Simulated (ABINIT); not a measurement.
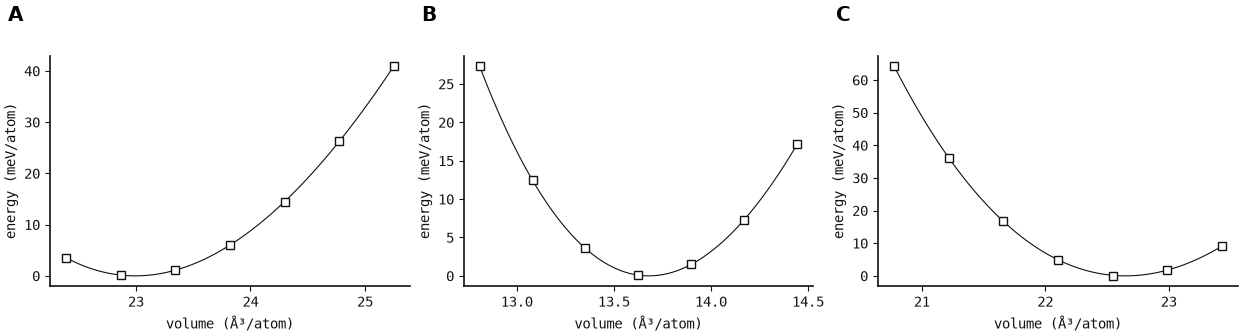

Each panel shows the energy against volume for one of these solids: BAs, F-43m (No. 216); InAs, Fm-3m (No. 225); Sn₂Pt, Fm-3m (No. 225).

How it was computed, with ABINIT 10.8.3: plane-wave DFT, no spin polarisation; energies at scaled volumes of the given cell, shape and fractions fixed, counted from the fit's minimum, third-order Birch-Murnaghan fit. Level: r2SCAN.

Q: Which panel belongs to which solid?

A: A is InAs (energy from 0.15 meV/atom to 40.89 meV/atom, V0 23 Å³/atom, B0 68.5 GPa); B is BAs (energy from 0.09 meV/atom to 27.30 meV/atom, V0 13.68 Å³/atom, B0 141 GPa); C is Sn₂Pt (energy from 0.05 meV/atom to 64.17 meV/atom, V0 22.65 Å³/atom, B0 115 GPa).

For BAs, limits of the calculation: paw spheres overlap; pressures at fixed basis lie under the slope of the energies.

For InAs, limits of the calculation: pressures at fixed basis lie under the slope of the energies.

For Sn₂Pt, limits of the calculation: coarse k mesh; pressures at fixed basis lie under the slope of the energies; spin-orbit coupling left out, heavy elements.

Timing: 3 timed runs behind this (r2SCAN equation of state; inputs of 2 to 3 atoms) took 2.1 to 8.3 min of wall time each, on 1 to 4 threads or MPI ranks of Arm Neoverse V2 or Intel Xeon 6975P-C (Granite Rapids). Launch command of the longest: `abinit run.abi > log 2>&1`. The hosts were shared with other jobs.
